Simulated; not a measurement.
# Geometry relaxation, with input and output: BN

The run: geometry relaxation of BN (F-43m, 2 atoms in the cell). Method and program: DFT PBEsol, scalar-relativistic, plane waves, PAW, no spin polarisation.

The structure derives from an entry of the Crystallography Open Database. Figures and captions count atoms from 1; the log counts them from 0 in places.

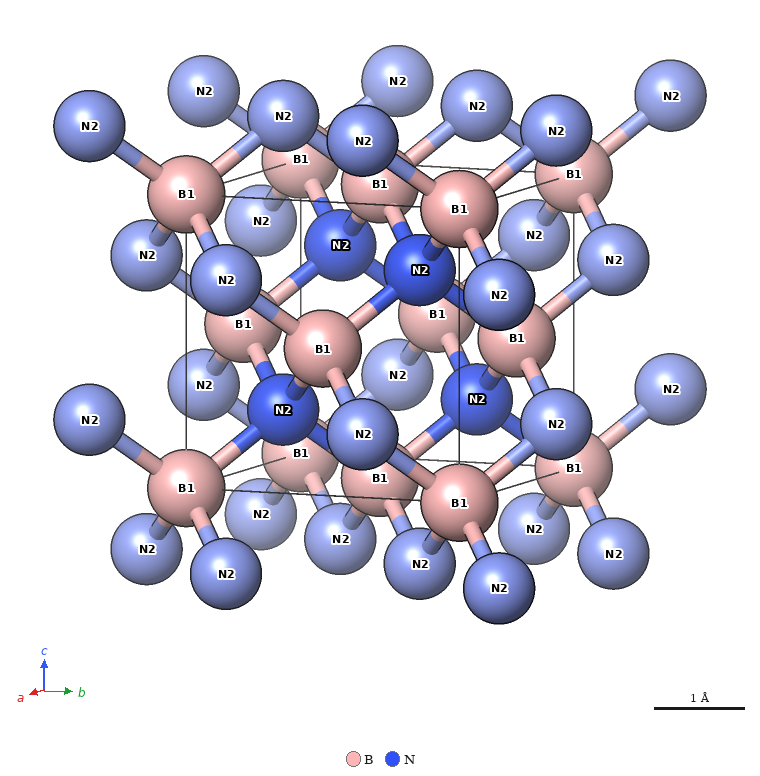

Figure 1. The starting structure (ball-and-stick view of the cell 4 times as large as that of the calculation, set on its symmetry axes, seen slightly off an axis; neighbours outside the cell are drawn fainter; atoms are numbered from 1 in the order of the input). Near neighbours in the crystal (not all of them lie inside the picture): B has 4 N at 1.43 Å; N has 4 B at 1.43 Å.

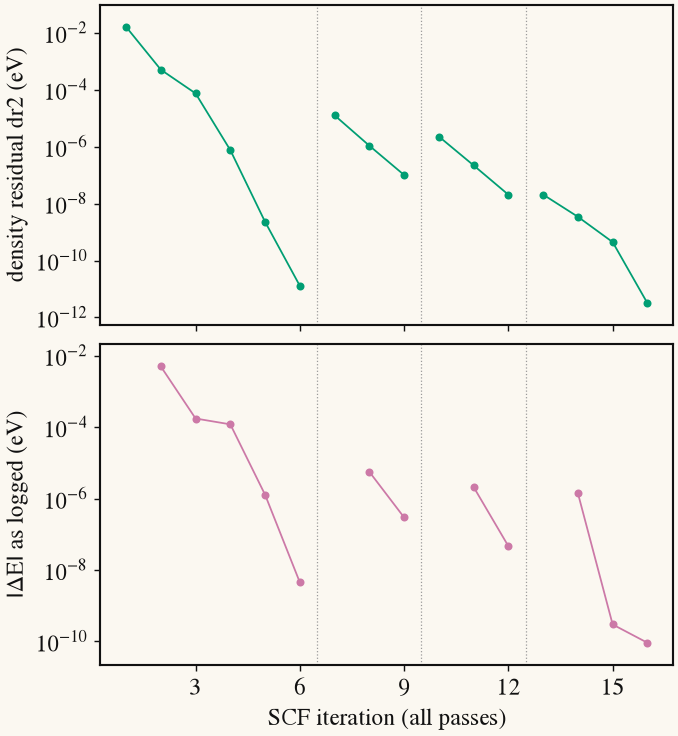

Figure 2. Convergence of the self-consistent field: density residual dr2 and size of the energy change against the SCF iteration. The dotted lines part the SCF passes of the relaxation: geometry steps, rejected trials and re-solves on a re-selected basis. The passes take 6, 3, 3 and 4 iterations.

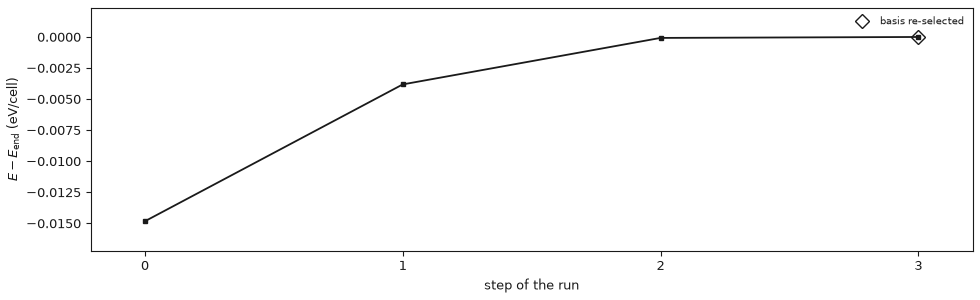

Figure 3. Progress of the relaxation, step by step (the first geometry is step 0 here and step 1 in the log). The energy rises by 14.8 meV per cell of the calculation in 2 geometry steps. With the target pressure of 162 GPa, the enthalpy E + pV changes by −0.2 meV per cell of the calculation. All forces vanish by symmetry, so only the cell relaxes. The pressure goes from 160.51 to 161.99 GPa. No atom moves by more than 0.005 Å relative to the cell. A last SCF at the same geometry on a re-selected plane-wave basis shifts the energy by +0.1 meV per cell of the calculation.

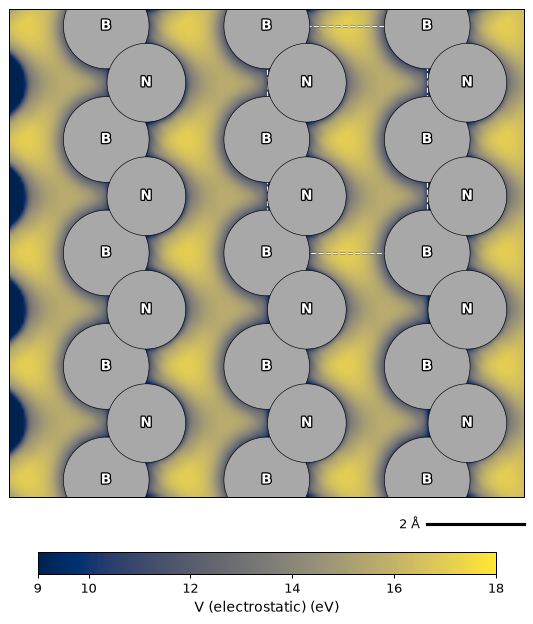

Figure 4. Electrostatic potential (local pseudopotential plus Hartree) felt by an electron on the (011) plane of the conventional cell. Grey discs, where drawn, cover atomic cores. Atoms in the plane: B and N. Outside the cores the potential energy rises away from the atoms and is highest about 1.4 Å from the nearest atoms; outside the discs it spans about 8 eV, and its zero is arbitrary. The fields are those of the smooth PAW valence density.

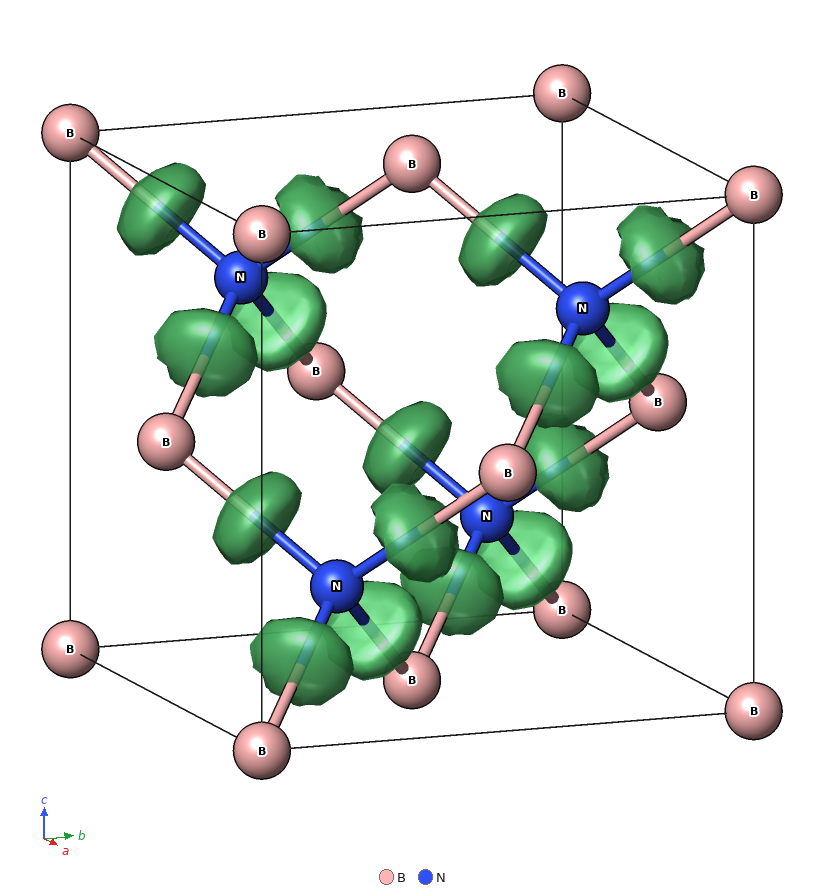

Figure 5. Isosurface of the ELF at 0.85 (green), seen slightly off an axis. Only the valence region is drawn (cores and ρ < 0.01 e/Å³ removed). Sticks mark near contacts. The outline is the cell set on symmetry axes. Values along the shortest contacts:

These pictures come from the run below.

**Input**
```yaml
crystal:
  lattice:
    - [0.0, 1.6529040972, 1.6529040972]
    - [1.6529040972, 0.0, 1.6529040972]
    - [1.6529040972, 1.6529040972, 0.0]
  atoms:
    - { symbol: B, position: [0.0, 0.0, 0.0] }
    - { symbol: "N", position: [0.25, 0.25, 0.25] }
basis:
  ecutwfc: 420
kpoints:
  mp_grid: { grid: [12, 12, 12] }
hamiltonian:
  xc: pbesol
scf:
  occupations: { method: fixed }
output:
  forces: true
  stress: true
  eigenvalues: true
  write_density: true
  write_potential: true
  elf: true
  volumetric_format: npy
relax:
  adjacent_minimum: "off"
  f_tol: 0.002
  max_steps: 60
  cell: { stress_tol: 0.081, p_target: 162.0 }
```

Launched with:
```bash
dft run input.yaml --threads 1 --pin off --max-ram 2560MiB --backend cpu --events-out ev --progress --plain --runs-dir out
```

**The program's output**
```
Engine: dft, x86_64-unknown-linux-gnu
Pseudopotentials: kind: paw
Pseudopotential: B, paw, valence charge 3, recommended cutoff 420 eV (normal), B.paw
Pseudopotential: N, paw, valence charge 5, recommended cutoff 420 eV (normal), N.paw
Functional definition: PBEsol
  exchange = pbesol_x
  correlation = pbesol_c
Crystal: 2 atoms, lattice volume = 9.032 Å³
Basis set: ecut = 420 eV, 169 PW (Γ), exchange–correlation on 32×32×32 points (8 copies of the dense FFT grid, shifted against one another)
Bands: 8, of which v1, the nominal top of the filled ones, is band 4 counted from 1 (3 counted from 0)
Symmetry: 24 space group operations
Space group: F-43m (ITA 216), of the structure as read, at distance tolerance 2.1e-5 Å
k-points: 72 of 1728 (time reversal used)
Non-local potential: B, projectors of the file, l = 0: 2, l = 1: 2, l = 2: 1
Non-local potential: N, projectors of the file, l = 0: 2, l = 1: 2, l = 2: 1
PAW form: soft (Blöchl's): semilocal exchange-correlation on the pseudo side does not see the compensation charge
PAW frozen core: B, regenerated for the run's functional, and the local potential with it (the file was generated under x = pbe(κ = 0.804, μ = 0.2195149727645171), c = pbe(β = 0.06672455060314922))
PAW frozen core: N, regenerated for the run's functional, and the local potential with it (the file was generated under x = pbe(κ = 0.804, μ = 0.2195149727645171), c = pbe(β = 0.06672455060314922))
PAW one-centre angular grid: B, 110 points (default); XC on 64 Gauss nodes
PAW one-centre angular grid: N, 110 points (default); XC on 64 Gauss nodes
Initial density: superposition of atomic densities (neutral atoms: chi_scale 0, normalization atom), corrected by the library's trained network
Initial wavefunctions: pseudopotential atomic-orbital guess
Functional: x = pbesol(κ = 0.804, μ = 0.12345679012345678), c = pbesol(β = 0.046)
SCF iter   1: F=—  HF=-532.739023 eV  |F-HF|=—  |Δ(HF+E_count)|=         —  Δρ=1.79e-2  dr2=1.62e-2  ethr=1.77e-3  ⟨swp⟩=3.9  Hψ=3244  notcnv=0  defer=115
preconditioner: auto → none  [insulator: Δε(μ)=4.411 eV  Ē_g=24.016 eV  n_scr=0 (ndim 8)  ℏωp=34.9 eV  f_vac=0.000  ε∞_Penn≈3.1]
SCF iter   2: F=—  HF=-532.734015 eV  |F-HF|=—  |Δ(HF+E_count)|=   5.01e-3  Δρ=3.82e-3  dr2=5.06e-4  ethr=2.03e-4  ⟨swp⟩=2.3  Hψ=1360  notcnv=0  defer=138
SCF iter   3: F=—  HF=-532.734190 eV  |F-HF|=—  |Δ(HF+E_count)|=   1.75e-4  Δρ=1.84e-3  dr2=7.43e-5  ethr=6.33e-6  ⟨swp⟩=3.0  Hψ=989  notcnv=0  defer=141
SCF iter   4: F=—  HF=-532.734310 eV  |F-HF|=—  |Δ(HF+E_count)|=   1.20e-4  Δρ=1.73e-4  dr2=7.54e-7  ethr=9.29e-7  ⟨swp⟩=2.3  Hψ=887  notcnv=0  defer=92
iter 5 did not close the SCF: its close was put off for the readings that it lacked (scf_convergence_deferred on its scf_iter line)
SCF iter   5: F=-532.734311 eV  HF=-532.734311 eV  |F-HF|=3.93e-9  |Δ(HF+E_count)|=   1.28e-6  Δρ=9.67e-6  dr2=2.28e-9  ethr=9.42e-9  ⟨swp⟩=2.4  Hψ=804  notcnv=0  defer=101
SCF iter   6: F=-532.734311 eV  HF=-532.734311 eV  |F-HF|=1.25e-11  |Δ(HF+E_count)|=   4.51e-9  Δρ=6.39e-7  dr2=1.29e-11  ethr=2.85e-11  ⟨swp⟩=6.5  Hψ=3646  notcnv=0
SCF 1 converged in 6 iterations: F = -532.734311 eV  dr2 = 1.29e-11
  greatest PAW one-centre occupation: 0.816 electrons in one spin orbital (limit 2), on the N atom at site 1 (counted from 0), in its partial waves of l = 0
relax step   1: F+E_penalty+E_count = -532.73431114 eV  Δ(F+E_penalty+E_count) = +0.000e0 eV  max|allowed force component| = 3.318e-16 eV/Å  Δτ_max = 0.0000 Å  P = +160.510 GPa  Ω = 9.032 Å³  (6 SCF iters, accepted)
Crystal: 2 atoms, lattice volume = 9.021 Å³
Initial density: handed on by an earlier stage of this run
Initial wavefunctions: those handed on with the density
iter 1 solved again at ethr=1.61e-7 eV; its pass at ethr=3.10e-3 eV (dr2=1.29e-5 eV) is discarded
SCF iter   1: F=—  HF=-532.723308 eV  |F-HF|=—  |Δ(HF+E_count)|=         —  Δρ=4.33e-4  dr2=1.26e-5  ethr=1.61e-7  ⟨swp⟩=1.0  Hψ=3814  notcnv=0
preconditioner: auto → none  [insulator: Δε(μ)=4.548 eV  Ē_g=24.084 eV  n_scr=0 (ndim 8)  ℏωp=35.0 eV  f_vac=0.000  ε∞_Penn≈3.1]
SCF iter   2: F=—  HF=-532.723302 eV  |F-HF|=—  |Δ(HF+E_count)|=   5.62e-6  Δρ=1.36e-4  dr2=1.08e-6  ethr=1.58e-7  ⟨swp⟩=2.2  Hψ=872  notcnv=0
SCF iter   3: F=-532.723302 eV  HF=-532.723302 eV  |F-HF|=3.14e-8  |Δ(HF+E_count)|=   2.97e-7  Δρ=3.97e-5  dr2=1.01e-7  ethr=2.50e-9  ⟨swp⟩=9.3  Hψ=3930  notcnv=0
SCF 2 converged in 3 iterations: F = -532.723302 eV  dr2 = 1.01e-7
  greatest PAW one-centre occupation: 0.817 electrons in one spin orbital (limit 2), on the N atom at site 1 (counted from 0), in its partial waves of l = 0
relax step   2: F+E_penalty+E_count = -532.72330162 eV  Δ(F+E_penalty+E_count) = +1.101e-2 eV  max|allowed force component| = 8.912e-17 eV/Å  Δτ_max = 0.0000 Å  P = +161.623 GPa  Ω = 9.021 Å³  energy of the carried Pulay correction = +7.518e-5 eV  (3 SCF iters, dr2 threshold 2.00e-7 eV, accepted)
Crystal: 2 atoms, lattice volume = 9.017 Å³
iter 1 solved again at ethr=2.88e-8 eV; its pass at ethr=3.10e-3 eV (dr2=2.30e-6 eV) is discarded
SCF iter   1: F=—  HF=-532.719563 eV  |F-HF|=—  |Δ(HF+E_count)|=         —  Δρ=1.82e-4  dr2=2.27e-6  ethr=2.88e-8  ⟨swp⟩=1.0  Hψ=3814  notcnv=0
preconditioner: auto → none  [insulator: Δε(μ)=4.546 eV  Ē_g=24.091 eV  n_scr=0 (ndim 8)  ℏωp=35.0 eV  f_vac=0.000  ε∞_Penn≈3.1]
SCF iter   2: F=—  HF=-532.719561 eV  |F-HF|=—  |Δ(HF+E_count)|=   2.11e-6  Δρ=6.25e-5  dr2=2.20e-7  ethr=2.83e-8  ⟨swp⟩=2.2  Hψ=865  notcnv=0
SCF iter   3: F=-532.719561 eV  HF=-532.719561 eV  |F-HF|=5.55e-9  |Δ(HF+E_count)|=   4.66e-8  Δρ=1.81e-5  dr2=2.05e-8  ethr=2.50e-9  ⟨swp⟩=7.9  Hψ=3472  notcnv=0
SCF 3 converged in 3 iterations: F = -532.719561 eV  dr2 = 2.05e-8
relax step   3: F+E_penalty+E_count = -532.71956114 eV  Δ(F+E_penalty+E_count) = +3.740e-3 eV  max|allowed force component| = 6.014e-17 eV/Å  Δτ_max = 0.0000 Å  P = +162.004 GPa  Ω = 9.017 Å³  energy of the carried Pulay correction = +1.006e-4 eV  (3 SCF iters, dr2 threshold 2.00e-7 eV, accepted)
Initial wavefunctions: pseudopotential atomic-orbital guess (no wavefunctions were taken with the density)
iter 1 solved again at ethr=2.81e-9 eV; its pass at ethr=3.10e-3 eV (dr2=2.25e-7 eV) is discarded
SCF iter   1: F=—  HF=-532.719487 eV  |F-HF|=—  |Δ(HF+E_count)|=         —  Δρ=2.14e-5  dr2=2.07e-8  ethr=2.81e-9  ⟨swp⟩=3.0  Hψ=5007  notcnv=0  defer=124
preconditioner: auto → none  [insulator: Δε(μ)=4.545 eV  Ē_g=24.090 eV  n_scr=0 (ndim 8)  ℏωp=35.0 eV  f_vac=0.000  ε∞_Penn≈3.1]
SCF iter   2: F=—  HF=-532.719486 eV  |F-HF|=—  |Δ(HF+E_count)|=   1.42e-6  Δρ=1.05e-5  dr2=3.44e-9  ethr=2.59e-10  ⟨swp⟩=1.5  Hψ=658  notcnv=0  defer=124
SCF iter   3: F=—  HF=-532.719486 eV  |F-HF|=—  |Δ(HF+E_count)|=  2.99e-10  Δρ=2.78e-6  dr2=4.44e-10  ethr=4.30e-11  ⟨swp⟩=2.0  Hψ=780  notcnv=0  defer=124
SCF iter   4: F=-532.719486 eV  HF=-532.719486 eV  |F-HF|=3.41e-13  |Δ(HF+E_count)|=  9.19e-11  Δρ=3.71e-7  dr2=3.18e-12  ethr=1.00e-12  ⟨swp⟩=6.9  Hψ=3574  notcnv=0
SCF 4 converged in 4 iterations: F = -532.719486 eV  dr2 = 3.18e-12
relax step   4: F+E_penalty+E_count = -532.71948574 eV  Δ(F+E_penalty+E_count) = +7.540e-5 eV  max|allowed force component| = 1.172e-16 eV/Å  Δτ_max = 0.0000 Å  P = +161.985 GPa  Ω = 9.017 Å³  stress off target by 1.48e-2 GPa  SCF on the basis re-selected at this cell (its energy is not comparable with the rows above)  (4 SCF iters)
basis re-selected at this cell: Δ(F+E_penalty+E_count) = +7.540e-5 eV, ΔP = -0.019 GPa vs the last step (what re-selecting the basis moved, of the pressure what is left beyond the Pulay correction that the steps carried, after the strain that the cell walked since its last selection, with what the two solves' SCF thresholds leave and, on support functions, any second-order correction that the steps lacked; it is no measure of the basis error at this ecutwfc). This SCF's stress stands 1.48e-2 GPa from its target on what of the cell is left free (relax.cell.stress_tol is 8.10e-2 GPa) and its largest allowed force component is 1.17e-16 eV/Å (relax.f_tol is 2.00e-3 eV/Å): within both
SCF converged after 4 iterations
Free energy (F): -532.719486 eV
Harris-Foulkes:  -532.719486 eV  (|F-HF|=3.41e-13)
Internal energy: -532.719486 eV  (E = F + TS)
E sigma→0 (E₀):  -532.719486 eV
Fermi energy:    16.014089 eV
--- Per-component energies (eV) ---
  E_band       = 52.672100
  E_kinetic    = 202.907523
  E_local      = -148.003166  (includes V_loc(G=0)·N_el)
  E_nonlocal   = 60.052578
  E_hartree    = 41.812016
  E_xc         = -96.919357
  E_vxc        = -121.175389  (∫ρ·V_xc dr)
  E_paw        = -200.494032  (= ΣΔE_a)
  E_vpaw       = -24.733590  (= ΣTr[D̂ρ^β])
  E_aug_tail   = 0.000109  (compensation charges beyond the density's cutoff)
  E_ewald      = -392.117965
  E_core_change = 0.042810  (= ΣΔE_core)
  E_smearing   = -0.000000  (= −TS)
  E_closure    = -0.000000  (closes the sum)
  Σ components = -532.719486   (vs F -532.719486, Δ=0.00e0)
--- Forces (eV/Å), atoms counted from 1 ---
  atom   1  B      0.00000000     0.00000000    -0.00000000
  atom   2  N     -0.00000000    -0.00000000    -0.00000000
  max |Σ_I F_I| component: 1.94e-16 eV/Å
--- Stress (GPa, compression-positive) ---
      161.985189      -0.000000      -0.000000
       -0.000000     161.985189       0.000000
       -0.000000       0.000000     161.985189
  P = ⅓ Tr σ = 161.9852 GPa (1619.852 kbar)
--- Band table (eV; the first three rows and the last of 72) ---
  k-point 0: bands = ["-7.6461", "16.0141", "16.0141", "16.0141", "26.0637", "26.0637", "26.0637", "30.9599"]
  k-point 1: bands = ["-7.4386", "14.8950", "15.7685", "15.7685", "26.4337", "26.4337", "26.5931", "31.4047"]
  k-point 2: bands = ["-6.8207", "12.3278", "15.1819", "15.1819", "27.2648", "27.2648", "27.5662", "32.4278"]
  k-point 71: bands = ["0.3855", "6.6521", "7.1485", "7.2625", "26.6418", "31.9445", "32.7347", "35.2442"]
--- Relaxed structure (3 steps of the walk, 3 accepted, 1 SCFs on fresh bases) ---
  F+E_penalty+E_count = -532.71948574 eV   max|allowed force component| = 1.172e-16 eV/Å   (the final SCF, on the basis selected at the relaxed cell)
  cell:  # Å, volume = 9.0170 Å³
    - [-1.5731961151565134e-33, 1.6520035082241065, 1.6520035082241065]
    - [1.6520035082241065, 3.5030682726157182e-34, 1.6520035082241065]
    - [1.6520035082241065, 1.6520035082241065, 5.222756333717979e-34]
  atoms:
    - { symbol: B, position: [-2.2939471106856246e-34, 2.9857724297812888e-34, 1.8691420901882862e-34] }
    - { symbol: N, position: [0.25, 0.25, 0.25] }
```

**Trajectory as extended XYZ (Å, eV, eV/Å), 4 frames, from step=1 to step=4**
```
2
Lattice="0.0000 1.6529 1.6529 1.6529 0.0000 1.6529 1.6529 1.6529 0.0000" Properties=species:S:1:pos:R:3:forces:R:3 step=1 energy=-532.73431 pressure_GPa=160.51
B     0.0000    0.0000    0.0000    0.0000   0.0000   0.0000
N     0.8265    0.8265    0.8265    0.0000   0.0000   0.0000
2
Lattice="0.0000 1.6522 1.6522 1.6522 0.0000 1.6522 1.6522 1.6522 0.0000" Properties=species:S:1:pos:R:3:forces:R:3 step=2 energy=-532.72330 pressure_GPa=161.62
B     0.0000    0.0000    0.0000    0.0000   0.0000   0.0000
N     0.8261    0.8261    0.8261    0.0000   0.0000   0.0000
2
Lattice="0.0000 1.6520 1.6520 1.6520 0.0000 1.6520 1.6520 1.6520 0.0000" Properties=species:S:1:pos:R:3:forces:R:3 step=3 energy=-532.71956 pressure_GPa=162.00
B     0.0000    0.0000    0.0000    0.0000   0.0000   0.0000
N     0.8260    0.8260    0.8260    0.0000   0.0000   0.0000
2
Lattice="0.0000 1.6520 1.6520 1.6520 0.0000 1.6520 1.6520 1.6520 0.0000" Properties=species:S:1:pos:R:3:forces:R:3 step=4 energy=-532.71949 pressure_GPa=161.99
B     0.0000    0.0000    0.0000    0.0000   0.0000   0.0000
N     0.8260    0.8260    0.8260    0.0000   0.0000   0.0000
```

**Summary**

| quantity | value |
| --- | --- |
| outcome | converged |
| space group (tolerance 0.01 Å) | F-43m (216) |
| electrons treated | 8 |
| free energy | −532.7195 eV |
| Fermi energy | 16.014 eV |
| gap on the k-point mesh | 4.55 eV |
| pressure | 161.99 GPa |
| final volume | 9.02 Å³ |
| largest force (length of the vector) at the end | under 0.001 eV/Å |
| final cell | a = 2.336 Å, b = 2.336 Å, c = 2.336 Å, α = 60.00°, β = 60.00°, γ = 60.00° |
| hardware | 1 thread of Intel Xeon (Sapphire Rapids), 192 GiB of memory available, shared host |
| wall time | 3.6 s |
| peak memory | 0.3 GiB |

**Notes**

The cell was relaxed to the target pressure of the input; what is minimised is then the enthalpy E + pV.
